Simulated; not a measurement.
# Counting the atoms in a cell of SrN₂

SrN₂ (space group I4/mmm, No. 139), a = 3.770 Å and c = 6.215 Å. This is the relaxed structure, by PBEsol.

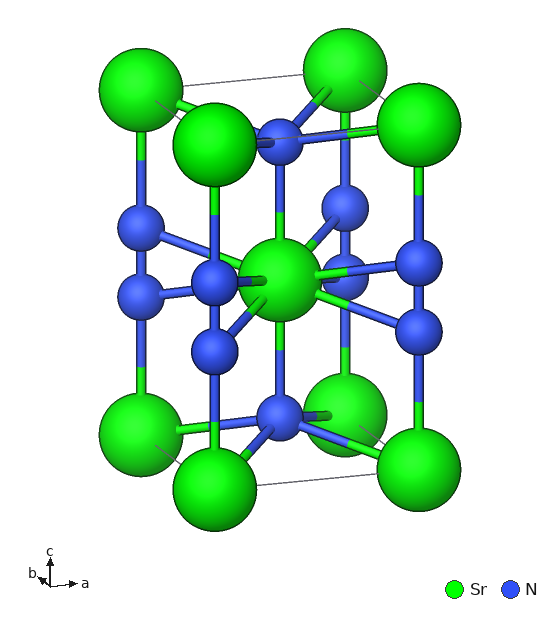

The picture shows more atoms than one cell owns: a corner is shared by eight cells, an edge by four and a face by two. That gives:

```
element        place  drawn  share of each  atoms
     Sr  at a corner      8            1/8      1
     Sr       inside      1              1      1
      N   on an edge      8            1/4      2
      N       inside      2              1      2
```

So the cell holds 2 Sr and 4 N, which is two formula units of SrN₂.

Its volume is 88.32 Å³ and the atoms in it weigh 231.27 u, so the density is 231.27 × 1.6605 / 88.32 = 4.35 g/cm³.

The structure is taken as given: this run doesn't tell whether it is the form that the compound takes at room conditions.

Measured cost: 56 s on 1 thread of Arm Neoverse V2, shared host (cell relaxation, PBEsol, SrN2, 3 atoms, k-mesh 14×14×14, cutoff 420 eV).
